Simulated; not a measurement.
Single-point calculation of SiH2Cl2

SiH2Cl2, computed with RKS CAM-B3LYP-D4/def2-TZVPP.

The geometry comes from this level: PBE0-D4/def2-TZVP.

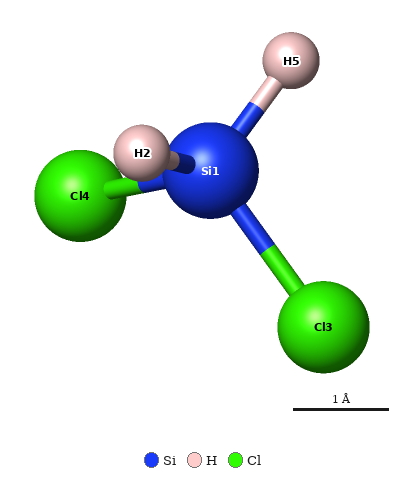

**Figure 1.** The structure as given in the input (ball-and-stick view, seen at a tilt; atoms are numbered from 1 in the order of the input). Bond lengths as drawn: Cl–Si 2.04 Å and H–Si 1.48 Å.

The input:
```yaml
crystal:
  periodic: [false, false, false]
  atoms:
    - {symbol: Si, position_ang: [-0.362811, -0.534775, -0.528891]}
    - {symbol: H, position_ang: [1.055236, -0.721918, -0.890953]}
    - {symbol: Cl, position_ang: [-1.444321, -2.064574, -1.336868]}
    - {symbol: Cl, position_ang: [-0.520387, -0.562090, 1.505129]}
    - {symbol: H, position_ang: [-0.914631, 0.740927, -1.023915]}
basis:
  gaussian: {orbitals: def2-TZVPP}
hamiltonian: {xc: {name: CAM-B3LYP}, dispersion: d4}
```

Run on 4 threads of Arm Neoverse V2, 23 GiB of memory available, shared host.

Launch command:
```bash
dft run in.yaml --threads 4 --pin off --events-out ev --progress --plain --max-ram 9574MiB
```

The program's output:
```
Functional definition: CAM-B3LYP
  name "CAM-B3LYP"
  cite "Yanai, Tew & Handy, Chem. Phys. Lett. 393, 51 (2004) doi:10.1016/j.cplett.2004.06.011"
  cite "Iikura, Tsuneda, Yanai & Hirao, J. Chem. Phys. 115, 3540 (2001) doi:10.1063/1.1383587"
  cite "Becke, Phys. Rev. A 38, 3098 (1988) doi:10.1103/PhysRevA.38.3098"
  cite "Lee, Yang & Parr, Phys. Rev. B 37, 785 (1988) doi:10.1103/PhysRevB.37.785"
  cite "Vosko, Wilk & Nusair, Can. J. Phys. 58, 1200 (1980) doi:10.1139/p80-159"
  parameter alpha = 0.19
  parameter beta = 0.46
  parameter omega = 0.33/bohr
  parameter ac = 0.81
  # Exact exchange under (alpha + beta erf(omega r))/r, Becke's under what is left of 1/r.
  exchange = (1 - alpha - beta)*b88_x + beta*b88_x_sr(omega) + alpha*exact_x + beta*exact_x_lr(omega)
  correlation = (1 - ac)*vwn5_c + ac*lyp_c
1035 factors; their error is unknown
195 factors; integrals over basis functions are off by at most 1.6e-5 eV
mean field evaluation 1: about -32959.6590 eV, gradient 1.4e1 eV
mean field evaluation 2: about -32959.8732 eV, gradient 1.1e1 eV
mean field evaluation 4: about -32960.0989 eV, gradient 5.3e-1 eV
mean field evaluation 8: about -32960.1514 eV, gradient 8.3e-3 eV
mean field -32960.15138682 eV, -1211.2632222727 hartree, gradient 6.4e-5 eV, S^2 0.000000; 0 other end points of the search recorded, 0 dependent functions left out
reference -32960.15150765 eV, -1211.2632267129 hartree; 25, 25 occupied and 129, 129 virtual orbitals, 1035 factors
Total energy: -32960.25788993 eV, -1211.2671361896 hartree
```

Summary:

```tsv
quantity	value
outcome	converged
total energy	−32960.2579 eV
mean-field energy	−32960.1515 eV
dispersion energy	−0.1064 eV
SCF solution under orbital rotations	stable
wall time	1.2 s (CPU time 4.3 s)
peak memory	0.44 GiB
```
